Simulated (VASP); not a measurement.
## Sb on the Te site in Ge2Sb2Te5

Wanted: what Sb on the Te site costs in Ge2Sb2Te5 and how the lattice relaxes round it. The start is a computed cell from the Materials Project.

Program: VASP 6.6.1. Level of theory: r2SCAN; plane waves and PAW (Te, Sb, Ge), in the first sound run; inputs show where later runs differ. Results are calculated unless marked as measured.

## Step 1: The host crystal

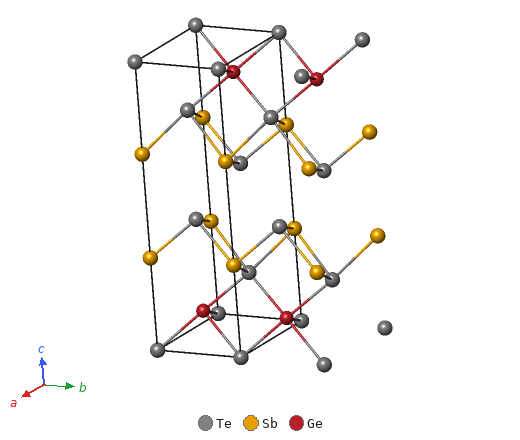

The cell as given, from a free direction (tellurium grey, antimony orange, germanium red). 1×2×1 cells are drawn. Bonds to atoms that aren't drawn are left out. Some periodic images of atoms are drawn too.

Coordinates:

```cif
data_structure
_symmetry_space_group_name_H-M 'P 1'
_symmetry_Int_Tables_number 1
_cell_length_a 4.2941
_cell_length_b 4.2941
_cell_length_c 17.1013
_cell_angle_alpha 90.000
_cell_angle_beta 90.000
_cell_angle_gamma 120.000
_cell_volume 273.09
loop_
_atom_site_label
_atom_site_type_symbol
_atom_site_fract_x
_atom_site_fract_y
_atom_site_fract_z
_atom_site_occupancy
Te1 Te 0.66667 0.33333 0.41989 1
Te2 Te 0.33333 0.66667 0.58011 1
Te3 Te 0.33333 0.66667 0.20154 1
Te4 Te 0.66667 0.33333 0.79846 1
Te5 Te 0.00000 0.00000 0.00000 1
Sb6 Sb 0.00000 0.00000 0.32007 1
Sb7 Sb 0.00000 0.00000 0.67993 1
Ge8 Ge 0.66667 0.33333 0.10290 1
Ge9 Ge 0.33333 0.66667 0.89711 1
```

## Step 2: Relaxing the host crystal

First cell and atoms are relaxed at a raised cutoff, so that later runs start from this functional's own cell.

Contents of INCAR:

```
SYSTEM = Ge2Sb2Te5
PREC = Normal
ENCUT = 350
EDIFF = 1E-05
NELM = 120
ISMEAR = 0
SIGMA = 0.05
LREAL = Auto
ALGO = Normal
METAGGA = R2SCAN
LASPH = .TRUE.
NBANDS = 33
LORBIT = 11
LWAVE = .FALSE.
LCHARG = .FALSE.
KPAR = 2
NCORE = 2
IBRION = 2
NSW = 40
ISIF = 3
EDIFFG = -0.03
POTIM = 0.4
```

Contents of POSCAR:

```
Ge2Sb2Te5
1.0
    4.2940644248      0.0000000000      0.0000000000
   -2.1470322124      3.7187688774      0.0000000000
    0.0000000000      0.0000000000     17.1013460000
Te Sb Ge
5 2 2
Direct
    0.6666666667      0.3333333333      0.4198920000
    0.3333333333      0.6666666667      0.5801080000
    0.3333333333      0.6666666667      0.2015420000
    0.6666666667      0.3333333333      0.7984580000
    0.0000000000      0.0000000000      0.0000000000
    0.0000000000      0.0000000000      0.3200680000
    0.0000000000      0.0000000000      0.6799320000
    0.6666666667      0.3333333333      0.1028950000
    0.3333333333      0.6666666667      0.8971050000
```

Contents of KPOINTS:

```
Automatic mesh
0
Gamma
4 4 1
0 0 0
```

PAW data sets: Te, Sb and Ge (PBE family, release 64).

On the command line:

```bash
$ mpirun -np 4 vasp_std
```

The log of the run:

```text
[banner, memory and clock lines left out]
running    4 mpi-ranks, on    1 nodes
 distrk:  each k-point on    2 cores,    2 groups
 distr:  one band on    2 cores,    1 groups

 POSCAR found type information on POSCAR TeSbGe
 POSCAR found :  3 types and       9 ions
|                                                                             |
|               ----> ADVICE to this user running VASP <----                  |
|                                                                             |
|     You enforced a specific xc type in the INCAR file but a different       |
|     [... a line on the potential file left out ...]
|     I HOPE YOU KNOW WHAT YOU ARE DOING!                                     |
|                                                                             |

 LDA part: xc-table for (None), standard interpolation
 POSCAR, INCAR and KPOINTS ok, starting setup
 FFT: planning ... GRIDC
 FFT: planning ... GRID_SOFT
 FFT: planning ... GRID
 WAVECAR not read
 entering main loop
       N       E                     dE             d eps       ncg     rms          rms(c)
DAV:   1    -0.651783196126E+00   -0.65178E+00   -0.13882E+04   264   0.872E+02
DAV:   2    -0.197666215407E+03   -0.19701E+03   -0.18414E+03   327   0.157E+02
DAV:   3    -0.213878941474E+03   -0.16213E+02   -0.15742E+02   317   0.468E+01
DAV:   4    -0.214312161408E+03   -0.43322E+00   -0.43003E+00   336   0.838E+00
DAV:   5    -0.214324842211E+03   -0.12681E-01   -0.12606E-01   351   0.138E+00    0.985E+00
DAV:   6    -0.206838686374E+03    0.74862E+01   -0.13637E+00   334   0.730E+00    0.736E+00
DAV:   7    -0.207008462551E+03   -0.16978E+00   -0.55808E-01   341   0.489E+00    0.279E+00
DAV:   8    -0.206932428056E+03    0.76034E-01   -0.14534E-01   342   0.398E+00    0.121E+00
DAV:   9    -0.206931277516E+03    0.11505E-02   -0.47679E-02   343   0.142E+00    0.825E-01
DAV:  10    -0.206932869603E+03   -0.15921E-02   -0.10609E-02   294   0.434E-01    0.104E+00
DAV:  11    -0.206932876866E+03   -0.72633E-05   -0.12845E-03   320   0.170E-01    0.863E-01
DAV:  12    -0.206932438470E+03    0.43840E-03   -0.49114E-03   333   0.289E-01    0.605E-01
DAV:  13    -0.206932446678E+03   -0.82079E-05   -0.91352E-04   286   0.122E-01    0.489E-01
DAV:  14    -0.206932451561E+03   -0.48834E-05   -0.27885E-05   296   0.231E-02
   1 F= -.20693245E+03 E0= -.20693243E+03  d E =-.206932E+03
 curvature:   0.00 expect dE= 0.000E+00 dE for cont linesearch  0.000E+00
 trial: gam= 0.00000 g(F)=  0.143E-01 g(S)=  0.172E-01 ort = 0.000E+00 (trialstep = 0.100E+01)
 search vector abs. value=  0.315E-01
 bond charge predicted
       N       E                     dE             d eps       ncg     rms          rms(c)
DAV:   1    -0.206955391888E+03   -0.22945E-01   -0.61807E-01   284   0.293E+00    0.860E-01
DAV:   2    -0.206953417364E+03    0.19745E-02   -0.38830E-02   310   0.886E-01    0.528E-01
DAV:   3    -0.206951069324E+03    0.23480E-02   -0.68092E-03   358   0.449E-01    0.211E-01
DAV:   4    -0.206950235201E+03    0.83412E-03   -0.25969E-03   333   0.309E-01    0.121E-01
DAV:   5    -0.206950132474E+03    0.10273E-03   -0.10911E-03   325   0.159E-01    0.802E-02
DAV:   6    -0.206950162652E+03   -0.30178E-04   -0.17826E-04   334   0.607E-02    0.448E-02
DAV:   7    -0.206950170340E+03   -0.76882E-05   -0.37259E-05   317   0.413E-02
   2 F= -.20695017E+03 E0= -.20695013E+03  d E =-.177188E-01
[... from here on, the cycles between the ionic steps are left out ...]
   3 F= -.20695019E+03 E0= -.20695015E+03  d E =-.177410E-01
   4 F= -.20695502E+03 E0= -.20695501E+03  d E =-.482567E-02
   5 F= -.20695980E+03 E0= -.20695980E+03  d E =-.960765E-02
   6 F= -.20695185E+03 E0= -.20695185E+03  d E =-.165949E-02
   7 F= -.20696004E+03 E0= -.20696004E+03  d E =-.984788E-02
   8 F= -.20696017E+03 E0= -.20696017E+03  d E =-.997698E-02
   9 F= -.20696559E+03 E0= -.20696559E+03  d E =-.541568E-02
  10 F= -.20697799E+03 E0= -.20697799E+03  d E =-.178252E-01
  11 F= -.20699326E+03 E0= -.20699326E+03  d E =-.330889E-01
  12 F= -.20698163E+03 E0= -.20698163E+03  d E =-.214564E-01
  13 F= -.20699931E+03 E0= -.20699931E+03  d E =-.391390E-01
  14 F= -.20700163E+03 E0= -.20700163E+03  d E =-.232028E-02
  15 F= -.20700733E+03 E0= -.20700733E+03  d E =-.802454E-02
  16 F= -.20701076E+03 E0= -.20701076E+03  d E =-.114534E-01
  17 F= -.20701130E+03 E0= -.20701130E+03  d E =-.119961E-01
  18 F= -.20701088E+03 E0= -.20701088E+03  d E =-.115671E-01
  19 F= -.20701143E+03 E0= -.20701143E+03  d E =-.121215E-01
  20 F= -.20701145E+03 E0= -.20701145E+03  d E =-.121448E-01
  21 F= -.20701274E+03 E0= -.20701274E+03  d E =-.128878E-02
  22 F= -.20701533E+03 E0= -.20701533E+03  d E =-.388117E-02
  23 F= -.20701465E+03 E0= -.20701465E+03  d E =-.319676E-02
  24 F= -.20701591E+03 E0= -.20701591E+03  d E =-.446107E-02
  25 F= -.20701693E+03 E0= -.20701693E+03  d E =-.101940E-02
  26 F= -.20701718E+03 E0= -.20701718E+03  d E =-.126453E-02
  27 F= -.20701776E+03 E0= -.20701776E+03  d E =-.580486E-03
  28 F= -.20701808E+03 E0= -.20701808E+03  d E =-.905474E-03
 curvature:  -2.25 expect dE=-0.429E-03 dE for cont linesearch -0.111E-03
 ZBRENT: interpolating
 opt :   2.7835  next Energy=  -207.018164 (dE=-0.985E-03)
 bond charge predicted
       N       E                     dE             d eps       ncg     rms          rms(c)
DAV:   1    -0.207018128421E+03   -0.41353E-04   -0.72317E-03   264   0.331E-01    0.436E-02
DAV:   2    -0.207018182831E+03   -0.54409E-04   -0.41495E-04   323   0.873E-02    0.232E-02
DAV:   3    -0.207018183697E+03   -0.86694E-06   -0.38393E-05   310   0.367E-02
  29 F= -.20701818E+03 E0= -.20701818E+03  d E =-.100475E-02
 curvature:  -1.62 expect dE=-0.378E-03 dE for cont linesearch -0.272E-05
 trial: gam= 0.27755 g(F)=  0.430E-04 g(S)=  0.190E-03 ort =-0.403E-04 (trialstep = 0.128E+01)
 search vector abs. value=  0.285E-03
 reached required accuracy - stopping structural energy minimisation
```

Elapsed: 3.9 min, on 4 MPI ranks of AMD EPYC 9R45, shared host; peak memory 0.6 GiB.

Lines that name or quote the potential files are left out of all logs, and their timing lines are given in words.

Parts of OUTCAR (step 2):

```text
ion  position               nearest neighbor table
   1  0.667  0.333  0.420-   6 3.01   6 3.01   6 3.01
   2  0.333  0.667  0.580-   7 3.01   7 3.01   7 3.01
   3  0.333  0.667  0.202-   8 3.00   8 3.00   8 3.00   6 3.20   6 3.20   6 3.20
   4  0.667  0.333  0.798-   9 3.00   9 3.00   9 3.00   7 3.20   7 3.20   7 3.20
   5  0.000  0.000  0.000-   8 3.04   9 3.04   8 3.04   9 3.04   8 3.04   9 3.04
   6  0.000  0.000  0.320-   1 3.01   1 3.01   1 3.01   3 3.20   3 3.20   3 3.20
   7  0.000  0.000  0.680-   2 3.01   2 3.01   2 3.01   4 3.20   4 3.20   4 3.20
   8  0.667  0.333  0.103-   3 3.00   3 3.00   3 3.00   5 3.04   5 3.04   5 3.04
   9  0.333  0.667  0.897-   4 3.00   4 3.00   4 3.00   5 3.04   5 3.04   5 3.04

  LATTYP: Found a hexagonal cell.
 ALAT       =     4.2940644248
 C/A-ratio  =     3.9825545936

 Subroutine GETGRP returns: Found 12 space group operations
 (whereof 12 operations were pure point group operations)

The static configuration has the point symmetry D_3d.

 Found      4 irreducible k-points:

   k-points           NKPTS =      4   k-points in BZ     NKDIM =      4   number of bands    NBANDS=     33

   dimension x,y,z NGX =    20 NGY =   20 NGZ =   80
   dimension x,y,z NGXF=    40 NGYF=   40 NGZF=  160

   ENCUT  =  350.0 eV  25.72 Ry    5.07 a.u.   6.55  6.55 26.09*2*pi/ulx,y,z

   NELECT =      48.0000    total number of electrons

 k-points in reciprocal lattice and weights: Automatic mesh
   0.00000000  0.00000000  0.00000000       0.062
   0.25000000 -0.00000000  0.00000000       0.375
   0.50000000 -0.00000000  0.00000000       0.188
   0.25000000  0.25000000  0.00000000       0.375

 average (electrostatic) potential at core
       1 -93.9151       2 -93.9151       3 -93.6939       4 -93.6939       5 -93.5574
       6 -92.9693       7 -92.9693       8 -35.3729       9 -35.3729

 E-fermi :   5.8615

 k-point     1 :       0.0000    0.0000    0.0000
  band No.  band energies     occupation
    ...
     20       4.3418      2.00000
     21       4.3419      2.00000
     22       4.7658      2.00000
     23       5.0278      2.00000
     24       5.6160      2.00000
     25       6.1641      0.00000
     26       6.1641      0.00000
     27       6.3581      0.00000
     28       6.6980      0.00000
     29       6.6980      0.00000
    ...

 k-point     2 :       0.2500   -0.0000    0.0000
  band No.  band energies     occupation
    ...
     20       3.8038      2.00000
     21       4.0867      2.00000
     22       4.4896      2.00000
     23       5.0807      2.00000
     24       5.3522      2.00000
     25       6.6608      0.00000
     26       6.7517      0.00000
     27       7.0002      0.00000
     28       7.4242      0.00000
     29       7.4695      0.00000
    ...

 k-point     3 :       0.5000   -0.0000    0.0000
  band No.  band energies     occupation
    ...
     20       3.4393      2.00000
     21       4.0700      2.00000
     22       4.2103      2.00000
     23       4.2911      2.00000
     24       5.0111      2.00000
     25       6.4845      0.00000
     26       6.8414      0.00000
     27       6.8440      0.00000
     28       7.2902      0.00000
     29       7.3876      0.00000
    ...

  Total        0.1384585      0.1384585      0.0775932     -0.0000000      0.0000000      0.0000000
  in kB        0.8043002      0.8043002      0.4507361     -0.0000000      0.0000000      0.0000000
  external PRESSURE =       0.6864455 kB  Pullay stress =       0.0000000 kB

  energy-cutoff  :      350.00
  volume of cell :      275.81
      direct lattice vectors                 reciprocal lattice vectors
     4.276341960 -0.000000000 -0.000000000     0.233844723  0.135010314 -0.000000000
    -2.138170980  3.703420772  0.000000000     0.000000000  0.270020627 -0.000000000
    -0.000000000  0.000000000 17.415525213     0.000000000  0.000000000  0.057420031

 POSITION                                       TOTAL-FORCE (eV/Angst)
 -----------------------------------------------------------------------------------
      2.13817      1.23447      7.08815         0.000000     -0.000000     -0.017266
     -0.00000      2.46895     10.32737        -0.000000      0.000000      0.017266
     -0.00000      2.46895      3.38056         0.000000     -0.000000     -0.009148
      2.13817      1.23447     14.03497        -0.000000      0.000000      0.009148
      0.00000      0.00000      0.00000         0.000000     -0.000000      0.000000
     -0.00000      0.00000      5.42194         0.000000     -0.000000     -0.012692
     -0.00000      0.00000     11.99358        -0.000000      0.000000      0.012692
      2.13817      1.23447      1.73396         0.000000     -0.000000     -0.003689
     -0.00000      2.46895     15.68156        -0.000000      0.000000      0.003689
 -----------------------------------------------------------------------------------
    total drift:                                0.000000      0.000000      0.000000

  FREE ENERGIE OF THE ION-ELECTRON SYSTEM (eV)
  ---------------------------------------------------
  free  energy   TOTEN  =      -207.0181836974 eV

  energy  without entropy=     -207.0181836974  energy(sigma->0) =     -207.01818370

 reached required accuracy - stopping structural energy minimisation

 total charge
# of ion       s       p       d       tot
------------------------------------------
    1        1.408   1.939   0.028   3.375
    2        1.408   1.939   0.028   3.375
    3        1.389   1.977   0.034   3.400
    4        1.389   1.977   0.034   3.400
    5        1.385   1.978   0.033   3.396
    6        1.277   0.959   0.052   2.289
    7        1.277   0.959   0.052   2.289
    8        1.340   0.762   0.054   2.156
    9        1.340   0.762   0.054   2.156
--------------------------------------------------
tot         12.212  13.254   0.369  25.835

[... 1 further part left out ...]
```

CONTCAR:

```
Ge2Sb2Te5
   1.00000000000000
     4.2763419597512380   -0.0000000000000004   -0.0000000000000000
    -2.1381709798756190    3.7034207724495931    0.0000000000000000
    -0.0000000000000000    0.0000000000000001   17.4155252126303992
  Te              Sb              Ge
     5     2     2
Direct
     0.6666666667000030    0.3333333332999970    0.4070019121502228
     0.3333333332999970    0.6666666667000030    0.5929980878497774
     0.3333333332999970    0.6666666667000030    0.1941118308145956
     0.6666666667000030    0.3333333332999970    0.8058881691854045
     0.0000000000000000    0.0000000000000000    0.0000000000000000
     0.0000000000000000    0.0000000000000000    0.3113282304417920
     0.0000000000000000    0.0000000000000000    0.6886717695582076
     0.6666666667000030    0.3333333332999970    0.0995643206317044
     0.3333333332999970    0.6666666667000030    0.9004356793682956
```

The gap is read on the k-mesh alone, so it is an upper bound where the band edges lie off the mesh. The PAW data sets were made with PBE, which is usual practice but a small mismatch for other functionals. The data set Ge keeps the semicore shell frozen, which is cheaper and a little less accurate. The run keeps the 12 symmetry operations of its start, so it cannot find a distortion of lower symmetry.

Relaxation path (22 of 29):

| step | energy less that of the first step (eV) | largest force (eV/Å) | pressure (GPa) | volume (Å³) |
| --- | --- | --- | --- | --- |
| 1 | 0.0000 | 0.4092 | -0.66 | 273.09 |
| 2 | -0.0177 | 0.1994 | 0.20 | 269.17 |
| 4 | -0.0226 | 0.1126 | 0.20 | 269.73 |
| 5 | -0.0273 | 0.1559 | -0.02 | 271.51 |
| 6 | -0.0194 | 0.3180 | -0.43 | 275.08 |
| 8 | -0.0277 | 0.1725 | -0.12 | 271.99 |
| 9 | -0.0331 | 0.1523 | -0.06 | 271.94 |
| 10 | -0.0455 | 0.1321 | 0.10 | 271.82 |
| 12 | -0.0492 | 0.2354 | 1.29 | 270.98 |
| 13 | -0.0669 | 0.1254 | 0.66 | 271.39 |
| 14 | -0.0692 | 0.1265 | 0.56 | 271.97 |
| 16 | -0.0783 | 0.1696 | 0.00 | 276.89 |
| 17 | -0.0789 | 0.1594 | 0.00 | 276.33 |
| 18 | -0.0784 | 0.1548 | 0.18 | 274.96 |
| 20 | -0.0790 | 0.1596 | 0.11 | 275.85 |
| 21 | -0.0803 | 0.1415 | 0.07 | 276.08 |
| 22 | -0.0829 | 0.1031 | -0.04 | 276.75 |
| 24 | -0.0835 | 0.0658 | -0.19 | 277.32 |
| 25 | -0.0845 | 0.0445 | -0.07 | 276.69 |
| 26 | -0.0847 | 0.0654 | 0.02 | 276.13 |
| 28 | -0.0856 | 0.0381 | 0.04 | 275.73 |
| 29 | -0.0857 | 0.0173 | 0.07 | 275.81 |

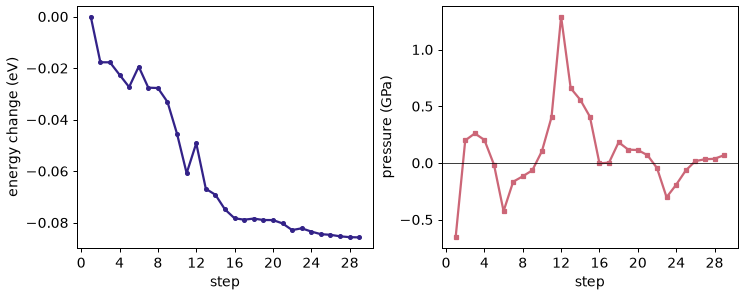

Energy and pressure along the relaxation.

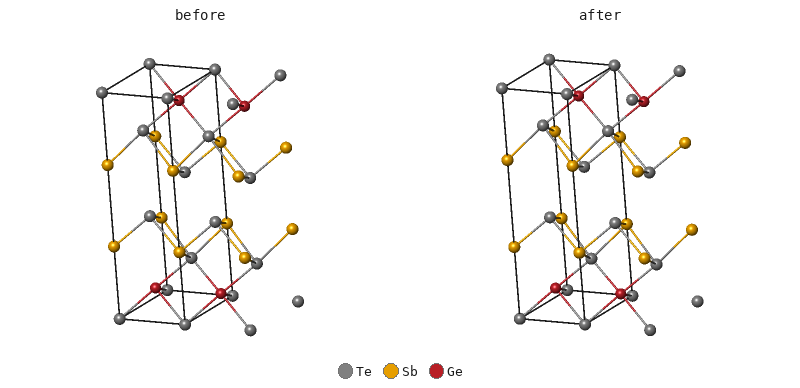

The structure before and after the relaxation, drawn at the same scale. Bonds to atoms that aren't drawn are left out.

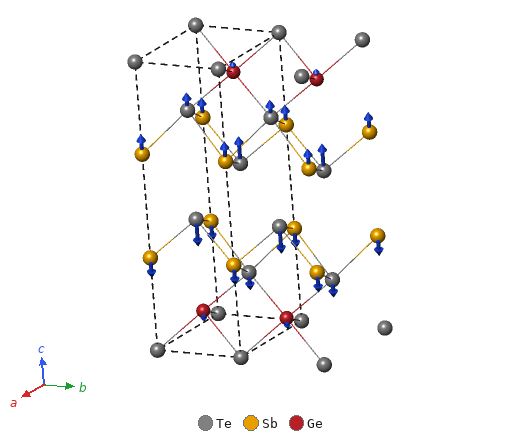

Displacements in the relaxation, exaggerated, measured against the changing cell; the longest in the cell stands for 0.22 Å. Bonds to atoms that aren't drawn are left out. 1×2×1 cells are drawn. Some periodic images of atoms are drawn too.

| conventional cell, symmetrised | before | after | change |
| --- | --- | --- | --- |
| a (Å) | 4.294 | 4.276 | -0.4 % |
| b (Å) | 4.294 | 4.276 | -0.4 % |
| c (Å) | 17.101 | 17.416 | +1.8 % |
| volume (Å³/atom) | 30.34 | 30.65 | +1.0 % |

The atoms that moved most (Å, as changes of fractional coordinates times the final cell):

| atom | dx | dy | dz | length |
| --- | --- | --- | --- | --- |
| Te2 | 0.000 | 0.000 | 0.224 | 0.224 |
| Te1 | 0.000 | 0.000 | -0.224 | 0.224 |
| Sb7 | 0.000 | 0.000 | 0.152 | 0.152 |
| Sb6 | 0.000 | 0.000 | -0.152 | 0.152 |
| Te4 | 0.000 | 0.000 | 0.129 | 0.129 |
| Te3 | 0.000 | 0.000 | -0.129 | 0.129 |
| Ge8 | 0.000 | 0.000 | -0.058 | 0.058 |
| Ge9 | 0.000 | 0.000 | 0.058 | 0.058 |

The relaxed structure:

```xyz
9
Lattice="4.2763 0.0000 0.0000 -2.1382 3.7034 0.0000 0.0000 0.0000 17.4155" Properties=species:S:1:pos:R:3 pbc="T T T"
Te    2.1382    1.2345    7.0882
Te    0.0000    2.4689   10.3274
Te    0.0000    2.4689    3.3806
Te    2.1382    1.2345   14.0350
Te    0.0000    0.0000    0.0000
Sb    0.0000    0.0000    5.4219
Sb    0.0000    0.0000   11.9936
Ge    2.1382    1.2345    1.7340
Ge    0.0000    2.4689   15.6816
```

A gap read on the k-mesh alone can miss the band edges.

Numbers from this step:

```
electronic cycles              : 168
electrons                      : 48
free energy (TOTEN)            : -207.0182 eV
Fermi energy                   : 5.862 eV
metallic                       : no
gap on the k-mesh              : 0.5481 eV
least direct gap on the k-mesh : 0.5481 eV
```

The run ended after 29 ionic steps, 0.086 eV below its first step, once forces and stress met EDIFFG = -0.03.

(Continued in part 2 of 9.)

[Lines on the potential files, build, host, timing and source positions are cut from VASP's logs without a mark.]

[Logs are printed without paths, hosts, clocks, repeated set-up lines and the standing remarks that a program may print on its own settings, such as how far it seeks lower states.]

[Hosts, paths, dates, database ids (printed as entryN), source tags and the programs' standing remarks are cut or masked in the printed files.]

[Runs that stopped without an error message from VASP are left out.]

[In band tables of VASP the shares of atoms and orbitals are scaled to a sum of 1 inside the atoms' spheres.]
